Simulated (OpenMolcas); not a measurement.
# Mo³⁺ among point charges: CASSCF and CASPT2 levels and susceptibility, part 2 of 2

How does a field of 4 point charges split the states of Mo³⁺, and what χT follows?

OpenMolcas 26.06; ANO-RCC-VDZP, DKH2, active space 3 electrons in 5 orbitals (4d), orbitals: per spin and parity. Surroundings: 4 point charges of -1.25 e arranged as a square (D4h), 1.88 Å from the ion. Earlier steps stand in the parts before.

**5. RASSI: spin-orbit coupling between the states**

a.inp

```
&RASSI
NrOfJobIphs=2 10 40
1 2 3 4 5 6 7 8 9 10
1 2 3 4 5 6 7 8 9 10 11 12 13 14 15 16 17 18 19 20 21 22 23 24 25 26 27
28 29 30 31 32 33 34 35 36 37 38 39 40
IphNames
JOB001
JOB002
EJob
SpinOrbit
DIPRint=1.0
SOCoupling=1000.0
Subsets=2
Property=9
'ANGMOM' 1 'ANGMOM' 2 'ANGMOM' 3 'MLTPL  1' 1 'MLTPL  1' 2 'MLTPL  1' 3
'AMFI' 1 'AMFI' 2 'AMFI' 3
SOProperty=3
'ANGMOM' 1 'ANGMOM' 2 'ANGMOM' 3
```

The log of the run:

```text
SPIN-FREE ENERGIES:
  (Shifted by EMIN (a.u.) =      -4048.2607264926)

 SF State       Relative EMIN(au)   Rel lowest level(eV)    D:o, cm**(-1)      L_eff

     1             0.0000000000        0.0000000000              0.0000         1.9
     2             0.0220257875        0.5993522113           4834.1016         2.8
     3             0.0220257875        0.5993522113           4834.1016         2.8
     4             0.0373267371        1.0157122604           8192.2719         2.9
    11             0.0543238293        1.4782267026          11922.7024         4.4
    12             0.0551906750        1.5018147736          12112.9530         4.2
    13             0.0551906750        1.5018147736          12112.9530         4.2
    14             0.0603767099        1.6429339746          13251.1562         2.9
    15             0.0628870659        1.7112442393          13802.1156         3.5
    16             0.0692381652        1.8840664555          15196.0208         4.5
    17             0.0706451322        1.9223519787          15504.8143         3.0
    18             0.0706451322        1.9223519787          15504.8143         3.0
     5             0.0721665262        1.9637512173          15838.7217         2.8
     6             0.0721665262        1.9637512173          15838.7217         2.8
    19             0.0782229332        2.1285544497          17167.9494         3.7
     7             0.0874946156        2.3808497800          19202.8485         2.9
    20             0.0904555698        2.4614214467          19852.7028         3.6
    21             0.0904555698        2.4614214467          19852.7028         3.6
    22             0.0931039533        2.5334876335          20433.9558         3.5
    23             0.0931039533        2.5334876335          20433.9558         3.5
    24             0.1063793136        2.8947285918          23347.5606         3.6
    25             0.1081477872        2.9428512091          23735.6957         3.6
    26             0.1094991662        2.9796241039          24032.2891         3.5
    27             0.1182006710        3.2164041119          25942.0487         3.9
     8             0.1345042750        3.6600477787          29520.2762         2.4
    28             0.1431156011        3.8943739007          31410.2438         4.1
    29             0.1431156011        3.8943739007          31410.2438         4.1
    30             0.1479438217        4.0257564748          32469.9157         3.3
    31             0.1479438217        4.0257564748          32469.9157         3.3
    32             0.1490035236        4.0545924339          32702.4934         2.9
    33             0.1550628512        4.2194751366          34032.3621         4.0
    34             0.1573875720        4.2827340108          34542.5793         2.6
     9             0.1796505519        4.8885405563          39428.7386         1.5
    10             0.1796505519        4.8885405563          39428.7386         1.5
    35             0.1800963072        4.9006701765          39526.5706         3.0
    36             0.1821999033        4.9579119422          39988.2566         3.5
    37             0.1868789035        5.0852340240          41015.1785         4.7
    38             0.1937780097        5.2729682669          42529.3572         4.0
    39             0.1937780097        5.2729682669          42529.3572         4.0
    40             0.2117181633        5.7611447162          46466.7658         3.2
Eigenvalues of complex Hamiltonian:
   -----------------------------------
  (Shifted by EMIN (a.u.) =      -4048.2607264926)

 SO State       Relative EMIN(au)   Rel lowest level(eV)    D:o, cm**(-1)     J-value

     1            -0.0006733875        0.0000000000              0.0000         2.1
     2            -0.0006733875        0.0000000000              0.0000         2.1
     3            -0.0006183213        0.0014984274             12.0856         2.3
     4            -0.0006183213        0.0014984274             12.0856         2.3
     5             0.0176229526        0.4978687781           4015.5825         1.7
     6             0.0176229526        0.4978687781           4015.5825         1.7
     7             0.0203683442        0.5725746887           4618.1263         2.2
     8             0.0203683442        0.5725746887           4618.1263         2.2
     9             0.0224740129        0.6298728547           5080.2672         2.2
    10             0.0224740129        0.6298728547           5080.2672         2.2
    11             0.0245465290        0.6862688907           5535.1319         2.1
    12             0.0245465290        0.6862688907           5535.1319         2.1
    13             0.0368078579        1.0199166474           8226.1825         2.7
    14             0.0368078579        1.0199166474           8226.1825         2.7
    15             0.0375138725        1.0391282815           8381.1348         3.1
    16             0.0375138725        1.0391282815           8381.1348         3.1
    17             0.0516010539        1.4224600154          11472.9138         3.8
    18             0.0516010539        1.4224600154          11472.9138         3.8
    19             0.0546942332        1.5066297121          12151.7881         3.8
    20             0.0546942332        1.5066297121          12151.7881         3.8
    21             0.0558786235        1.5388586154          12411.7318         4.7
    22             0.0558786235        1.5388586154          12411.7318         4.7
    23             0.0600491152        1.6523434761          13327.0489         2.6
    24             0.0600491152        1.6523434761          13327.0489         2.6
    25             0.0615362696        1.6928110086          13653.4416         2.9
    26             0.0615362696        1.6928110086          13653.4416         2.9
    27             0.0683502427        1.8782286616          15148.9358         3.9
    28             0.0683502427        1.8782286616          15148.9358         3.9
    29             0.0699116023        1.9207154203          15491.6146         2.5
    30             0.0699116023        1.9207154203          15491.6146         2.5
    31             0.0708014592        1.9449296609          15686.9156         2.9
    32             0.0708014592        1.9449296609          15686.9156         2.9
    33             0.0710865941        1.9526885762          15749.4955         2.4
    34             0.0710865941        1.9526885762          15749.4955         2.4
    35             0.0719491727        1.9761605354          15938.8096         2.6
    36             0.0719491727        1.9761605354          15938.8096         2.6
    37             0.0726393702        1.9949417666          16090.2905         2.6
    38             0.0726393702        1.9949417666          16090.2905         2.6
    39             0.0731703939        2.0093916584          16206.8367         2.9
    40             0.0731703939        2.0093916584          16206.8367         2.9
    41             0.0802087270        2.2009144597          17751.5723         3.5
Weights of the five most important spin-orbit-free states for each spin-orbit state.

 SO State  Total energy (au)           Spin-free states, spin, and weights
 -------------------------------------------------------------------------------------------------------
    1        -0.000673       1 1.5  0.9872    2 1.5  0.0023    3 1.5  0.0023   17 0.5  0.0022   18 0.5  0.0022
    2        -0.000673       1 1.5  0.9872    3 1.5  0.0023    2 1.5  0.0023   17 0.5  0.0022   18 0.5  0.0022
    3        -0.000618       1 1.5  0.9856    2 1.5  0.0044    3 1.5  0.0044    6 1.5  0.0011    5 1.5  0.0011
    4        -0.000618       1 1.5  0.9856    3 1.5  0.0044    2 1.5  0.0044    6 1.5  0.0011    5 1.5  0.0011
    5         0.017623       2 1.5  0.4794    3 1.5  0.4794    4 1.5  0.0218   14 0.5  0.0106    5 1.5  0.0024
    6         0.017623       3 1.5  0.4794    2 1.5  0.4794    4 1.5  0.0218   14 0.5  0.0106    6 1.5  0.0024
    7         0.020368       2 1.5  0.4870    3 1.5  0.4870    4 1.5  0.0164    1 1.5  0.0043   15 0.5  0.0013
    8         0.020368       3 1.5  0.4870    2 1.5  0.4870    4 1.5  0.0164    1 1.5  0.0043   15 0.5  0.0013
    9         0.022474       2 1.5  0.4822    3 1.5  0.4822    4 1.5  0.0264    1 1.5  0.0052   19 0.5  0.0005
   10         0.022474       3 1.5  0.4822    2 1.5  0.4822    4 1.5  0.0264    1 1.5  0.0052   19 0.5  0.0005
   11         0.024547       3 1.5  0.4926    2 1.5  0.4926    1 1.5  0.0038    6 1.5  0.0030    5 1.5  0.0030
   12         0.024547       2 1.5  0.4926    3 1.5  0.4926    1 1.5  0.0038    6 1.5  0.0030    5 1.5  0.0030
```

Time for these steps: 20 s (1 thread, shared host).

Spin-free states, with their symmetry labels:

```csv
state,degeneracy,E (cm-1),free-ion L (%)
4A2,1,0,P (64)
4E,2,4834,F (92)
4B1,1,8192,F (100)
2A2,1,11923,H (76)
2E,2,12113,H (63)
2B2,1,13251,D (46)
2B1,1,13802,F (36)
2B2,1,15196,H (65)
2E,2,15505,G (37)
4E,2,15839,F (88)
2A1,1,17168,G (80)
4B2,1,19203,F (100)
2E,2,19853,G (52)
2E,2,20434,G (44)
2B1,1,23348,G (83)
2A2,1,23736,G (50)
2A1,1,24032,G (66)
2B1,1,25942,H (54)
4A2,1,29520,F (64)
2E,2,31410,H (58)
2E,2,32470,D (42)
2B2,1,32702,D (55)
2A1,1,34032,H (62)
2A2,1,34543,P (62)
```

With spin-orbit coupling:

| E (cm-1) | Degeneracy | Label | 2S+1 | g |
| --- | --- | --- | --- | --- |
| 0.0 | 2 | E3/2 | 4 | 0.01 0.01 5.97 |
| 12.1 | 2 | E1/2 | 4 | 1.99 3.66 3.66 |
| 4016 | 2 | E3/2 | 4 | 1.27 1.27 2.08 |
| 4618 | 2 | E3/2 | 4 | 1.52 1.97 1.97 |
| 5080 | 2 | E1/2 | 4 | 0.06 0.06 5.08 |
| 5535 | 2 | E1/2 | 4 | 0.11 0.11 8.68 |
| 8226 | 2 | E1/2 | 4 | 0.01 0.01 5.32 |
| 8381 | 2 | E3/2 | 4 | 1.77 4.64 4.64 |
| 11473 | 2 |  | 2 | 0.85 3.53 3.53 |
| 12152 | 2 | E3/2 | 2 | 0.99 0.99 3.11 |
| 12412 | 2 |  | 2 | 0.94 5.45 5.45 |
| 13327 | 2 | E3/2 | 2 | 0.04 0.04 1.56 |
| 13653 | 2 | E3/2 | 2 | 0.30 0.30 4.71 |
| 15149 | 2 | E3/2 | 2 | 1.15 3.16 3.16 |
| 15492 | 2 | E1/2 | 2 | 0.30 0.30 0.92 |
| 15687 | 2 | E3/2 | 2 | 1.06 1.14 1.14 |
| 15749 | 2 | E3/2 | 4 | 1.73 1.73 1.74 |
| 15939 | 2 | E1/2 | 4 | 1.44 3.07 3.07 |
| 16090 | 2 | E1/2 | 4 | 1.71 1.71 3.08 |
| 16207 | 2 | E3/2 | 4 | 1.26 1.28 1.28 |
| 17752 | 2 | E1/2 | 2 | 1.69 2.32 2.32 |
| 19242 | 2 | E3/2 | 4 | 2.13 4.14 4.14 |
| 19297 | 2 | E1/2 | 4 | 0.02 0.02 6.28 |
| 20011 | 2 | E3/2 | 2 | 0.34 0.34 1.17 |

The table of states holds 24 of 37 computed; the rest, higher up, is left out. Principal g values are given for doublets only; a zero marks a field direction without first-order Zeeman splitting.

Powder χT (cm³ K/mol): 1.26 at 2 K, 1.45 at 5 K, 1.60 at 10 K, 1.66 at 20 K, 1.68 at 50 K, 1.68 at 100 K, 1.69 at 150 K, 1.69 at 200 K, 1.69 at 250 K, 1.70 at 300 K.

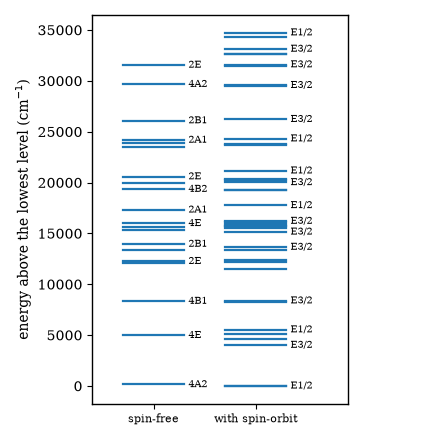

The states in the field without (left) and with (right) spin-orbit coupling.

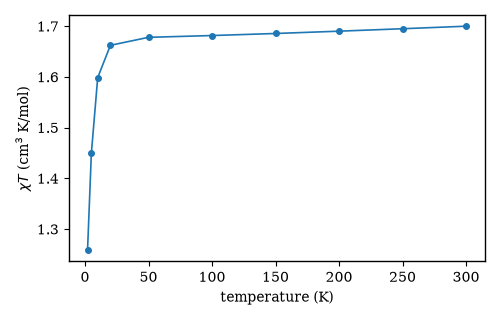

χT against temperature.

**6. CASPT2: IPEA 0.25, imaginary shift 0.1 (closed shells correlated: 4s 4p)**

a.inp

```
>>> COPY JOB001 $Project.JobIph
&CASPT2
Multistate=10 1 2 3 4 5 6 7 8 9 10
NoMult
Frozen=8 6
IPEA=0.25
Imaginary=0.1
MaxIter=60
WThr=0.0 0.3 0.05
PrWF=0.5
NoMix
>>> COPY JOB002 $Project.JobIph
&CASPT2
Multistate=40 1 2 3 4 5 6 7 8 9 10 11 12 13 14 15 16 17 18 19 20 21 22
23 24 25 26 27 28 29 30 31 32 33 34 35 36 37 38 39 40
NoMult
Frozen=8 6
IPEA=0.25
Imaginary=0.1
MaxIter=60
WThr=0.0 0.3 0.05
PrWF=0.5
NoMix
```

The log of the run:

```text
Orbital specifications:
      -----------------------

      Symmetry species                           1   2
                                                ag  au
      Frozen orbitals                            8   6
      Inactive orbitals                          1   3
      Active orbitals                            5   0
      Secondary orbitals                         7  13
      Deleted orbitals                           0   0
      Number of basis functions                 21  22
Type of calculation                        SS-CASPT2
      Fock operator                              state-specific
      IPEA shift                                 0.25
      Real shift                                 0.00
      Imaginary shift                            0.10
      The input orbitals will be transformed to quasi-canonical
Reference energy:       -4048.2607264926
      E2 (Non-variational):      -0.2155195278
      Shift correction:          -0.0001359252
      E2 (Variational):          -0.2156554531
      Total energy:           -4048.4763819457
      Residual norm:              0.0000005981
      Reference weight:           0.95144
      Contributions to the CASPT2 correlation energy
      Active & Virtual Only:         -0.0189952372
      One Inactive Excited:          -0.0911379256
      Two Inactive Excited:          -0.1053863650
Reference energy:       -4048.2387007051
      E2 (Non-variational):      -0.2111086814
      Shift correction:          -0.0001392653
      E2 (Variational):          -0.2112479467
      Total energy:           -4048.4499486517
      Residual norm:              0.0000005889
      Reference weight:           0.95232
      Contributions to the CASPT2 correlation energy
      Active & Virtual Only:         -0.0162232890
      One Inactive Excited:          -0.0916694915
      Two Inactive Excited:          -0.1032159009
::    CASPT2 Root  1     Total energy:  -4048.47638195
::    CASPT2 Root  2     Total energy:  -4048.44994865
::    CASPT2 Root  3     Total energy:  -4048.44994865
::    CASPT2 Root  4     Total energy:  -4048.43102532
::    CASPT2 Root  5     Total energy:  -4048.39900963
::    CASPT2 Root  6     Total energy:  -4048.39900963
::    CASPT2 Root  7     Total energy:  -4048.38004105
::    CASPT2 Root  8     Total energy:  -4048.33897157
::    CASPT2 Root  9     Total energy:  -4048.29714148
::    CASPT2 Root 10     Total energy:  -4048.29714145
Orbital specifications:
      -----------------------

      Symmetry species                           1   2
                                                ag  au
      Frozen orbitals                            8   6
      Inactive orbitals                          1   3
      Active orbitals                            5   0
      Secondary orbitals                         7  13
      Deleted orbitals                           0   0
      Number of basis functions                 21  22
Type of calculation                        SS-CASPT2
      Fock operator                              state-specific
      IPEA shift                                 0.25
      Real shift                                 0.00
      Imaginary shift                            0.10
      The input orbitals will be transformed to quasi-canonical
Reference energy:       -4048.2064026632
      E2 (Non-variational):      -0.2201787138
      Shift correction:          -0.0001706905
      E2 (Variational):          -0.2203494043
      Total energy:           -4048.4267520675
      Residual norm:              0.0000004542
      Reference weight:           0.94797
      Contributions to the CASPT2 correlation energy
      Active & Virtual Only:         -0.0207536709
      One Inactive Excited:          -0.0966383444
      Two Inactive Excited:          -0.1027866985
Reference energy:       -4048.2055358176
      E2 (Non-variational):      -0.2228994642
      Shift correction:          -0.0002123868
      E2 (Variational):          -0.2231118510
      Total energy:           -4048.4286476687
      Residual norm:              0.0000003037
      Reference weight:           0.94585
      Contributions to the CASPT2 correlation energy
      Active & Virtual Only:         -0.0231777537
      One Inactive Excited:          -0.0950832928
      Two Inactive Excited:          -0.1046384178
::    CASPT2 Root  1     Total energy:  -4048.42675207
::    CASPT2 Root  2     Total energy:  -4048.42864767
::    CASPT2 Root  3     Total energy:  -4048.42864769
::    CASPT2 Root  4     Total energy:  -4048.42509247
::    CASPT2 Root  5     Total energy:  -4048.41994580
::    CASPT2 Root  6     Total energy:  -4048.41172508
::    CASPT2 Root  7     Total energy:  -4048.40914595
::    CASPT2 Root  8     Total energy:  -4048.40914596
::    CASPT2 Root  9     Total energy:  -4048.40488418
::    CASPT2 Root 10     Total energy:  -4048.38931783
::    CASPT2 Root 11     Total energy:  -4048.38931783
::    CASPT2 Root 12     Total energy:  -4048.39198577
::    CASPT2 Root 13     Total energy:  -4048.39198577
::    CASPT2 Root 14     Total energy:  -4048.37460038
::    CASPT2 Root 15     Total energy:  -4048.36942278
::    CASPT2 Root 16     Total energy:  -4048.36932509
::    CASPT2 Root 17     Total energy:  -4048.36375981
::    CASPT2 Root 18     Total energy:  -4048.33550484
::    CASPT2 Root 19     Total energy:  -4048.33550485
::    CASPT2 Root 20     Total energy:  -4048.33488566
::    CASPT2 Root 21     Total energy:  -4048.33488565
::    CASPT2 Root 22     Total energy:  -4048.33407649
::    CASPT2 Root 23     Total energy:  -4048.32598219
::    CASPT2 Root 24     Total energy:  -4048.32237246
::    CASPT2 Root 25     Total energy:  -4048.30717244
::    CASPT2 Root 26     Total energy:  -4048.30352403
::    CASPT2 Root 27     Total energy:  -4048.28823701
::    CASPT2 Root 28     Total energy:  -4048.28589876
::    CASPT2 Root 29     Total energy:  -4048.28589871
::    CASPT2 Root 30     Total energy:  -4048.27270553
```

Time for this run: 4.8 s (1 thread, shared host).

SS-CASPT2: lowest energy less the reference's lowest, -0.2157 hartree; reference weights 0.944 to 0.955.

Spin-free states, with their symmetry labels:

```csv
state,degeneracy,E (cm-1),free-ion L (%)
4A2,1,0,P (64)
4E,2,5801,F (92)
4B1,1,9955,F (100)
2E,2,10476,H (63)
2A2,1,10892,H (76)
2B2,1,11257,D (46)
2B1,1,12386,F (36)
2B2,1,14191,H (65)
2E,2,14757,G (37)
2A1,1,15692,G (80)
4E,2,16981,F (88)
2E,2,18523,G (44)
2E,2,19108,G (52)
4B2,1,21144,F (100)
2B1,1,22338,G (83)
2A2,1,23475,G (50)
2A1,1,23496,G (66)
2B1,1,24718,H (54)
4A2,1,30158,F (64)
2E,2,30919,H (58)
2E,2,31055,D (42)
2B2,1,31232,D (55)
2A1,1,33009,H (62)
2A2,1,33801,P (62)
```

With spin-orbit coupling:

| E (cm-1) | Degeneracy | Label | 2S+1 | g |
| --- | --- | --- | --- | --- |
| 0 | 2 | E3/2 | 4 | 0.01 0.01 5.97 |
| 21 | 2 | E1/2 | 4 | 1.99 3.70 3.70 |
| 4950 | 2 | E3/2 | 4 | 1.28 1.28 2.04 |
| 5580 | 2 | E3/2 | 4 | 1.54 1.88 1.88 |
| 6060 | 2 | E1/2 | 4 | 0.11 0.11 5.08 |
| 6490 | 2 | E1/2 | 4 | 0.02 0.02 8.69 |
| 9910 | 2 | E1/2 | 4 | 0.29 0.29 4.82 |
| 10070 | 2 | E3/2 | 4 | 1.63 4.37 4.37 |
| 10070 | 2 | E1/2 | 2 | 0.15 3.10 3.10 |
| 10530 | 2 | E3/2 | 2 | 0.30 0.30 2.86 |
| 11190 | 2 | E1/2 | 2 | 1.49 5.31 5.31 |
| 11570 | 2 | E3/2 | 2 | 0.21 0.21 0.80 |
| 12320 | 2 | E3/2 | 2 | 0.07 0.07 2.24 |
| 14260 | 2 | E3/2 | 2 | 1.39 2.98 2.98 |
| 14870 | 2 | E1/2 | 2 | 0.17 1.70 1.70 |
| 14990 | 2 | E3/2 | 2 | 0.26 0.26 2.43 |
| 16190 | 2 | E1/2 | 2 | 1.65 3.23 3.23 |
| 16720 | 2 | E3/2 | 4 | 0.40 1.44 1.44 |
| 16840 | 2 | E1/2 | 4 | 0.43 0.43 2.80 |
| 17070 | 2 | E3/2 | 4 | 1.98 1.98 4.55 |
| 17410 | 2 | E1/2 | 4 | 0.33 0.33 6.39 |
| 18270 | 2 | E3/2 | 2 | 0.05 0.05 1.14 |
| 18970 | 2 | E1/2 | 2 | 0.06 0.06 4.33 |
| 19360 | 2 | E3/2 | 2 | 0.59 0.59 1.22 |

Powder χT (cm³ K/mol): 1.20 at 2 K, 1.33 at 5 K, 1.50 at 10 K, 1.64 at 20 K, 1.70 at 50 K, 1.71 at 100 K, 1.71 at 150 K, 1.71 at 200 K, 1.72 at 250 K, 1.72 at 300 K.

**7. The methods side by side**

A. CASSCF
B. SS-CASPT2, IPEA 0.25, imaginary shift 0.1 (closed shells correlated: 4s 4p)

| method | ground state | first state of that spin (cm-1) | first gap with spin-orbit (cm-1) | χT at 300 K |
| --- | --- | --- | --- | --- |
| A | 4A2 | 4E 4834 | 12.1 | 1.70 |
| B | 4A2 | 4E 5801 | 20.9 | 1.72 |

**8. What came out**

What follows sums up all 2 parts.

| quantity | value |
| --- | --- |
| method | SS-CASPT2, IPEA 0.25, imaginary shift 0.1 (closed shells correlated: 4s 4p) |
| spin-free ground state | 4A2, 1-fold in its orbital part |
| first state of the same spin within the active space | 4E at 5800 cm⁻¹ |
| lowest level | 2-fold E3/2, g = 0.01, 0.01, 5.97 |
| next level | 20.9 cm⁻¹ |
| χT at 300 K | 1.72 cm³ K/mol |
| effective moment at 300 K | 3.71 μB |

Cost by method:

```
                                              method  time of its own steps  time with the reference
                                           A. CASSCF                   20 s                     20 s
B. SS-CASPT2, IPEA 0.25, imaginary shift 0.1, +4s 4p                  4.8 s                     25 s
```

Times are of one thread on a shared host.

In words: The spin-free ground state (4A2) comes to 64 % from free-ion P terms and keeps the highest spin of the shell. χT at 300 K is 1.72, against 1.88 cm³ K/mol for the spin alone, so spin-orbit coupling lowers it. The field of point charges can differ much from that of real complexes. This is an electrostatic model: the charges have no orbitals.

Of two timed runs behind this, the shorter took 4.8 s of wall time and the longer 20 s, on one thread (processor not recorded). Launch command: `OMP_NUM_THREADS=1 MOLCAS_MEM=1689 MOLCAS_PROJECT=a pymolcas a.inp > a.log`.
